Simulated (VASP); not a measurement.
# Counting the atoms in a cell of BaMn₂Bi₂

BaMn₂Bi₂, tetragonal, space group I4/mmm (No. 139); a = 4.398 Å and c = 14.243 Å. The picture shows the structure after relaxing cell and atoms with PBE with D3(BJ) dispersion in VASP.

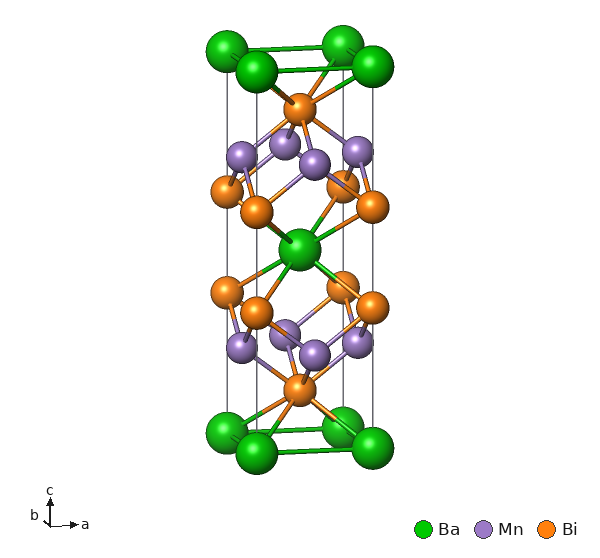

The picture shows more atoms than one cell owns: a corner is shared by eight cells, an edge by four and a face by two. That gives:

| element | place | drawn | share of each | atoms |
| --- | --- | --- | --- | --- |
| Ba | at a corner | 8 | 1/8 | 1 |
| Ba | inside | 1 | 1 | 1 |
| Mn | on a face | 8 | 1/2 | 4 |
| Bi | on an edge | 8 | 1/4 | 2 |
| Bi | inside | 2 | 1 | 2 |

So the cell holds 2 Ba, 4 Mn and 4 Bi, which is two formula units of BaMn₂Bi₂.

Its volume is 275.55 Å³ and the atoms in it weigh 1330.33 u, so the density is 1330.33 × 1.6605 / 275.55 = 8.02 g/cm³.

Cost of the run (VASP, cell relaxation, PBE+D3(BJ), spin-polarised, BaMn2Bi2, 5 atoms, k-mesh 5×5×5, cutoff 520 eV): 3 min of wall time on 8 MPI ranks of Intel Xeon 6975P-C (Granite Rapids), shared host.
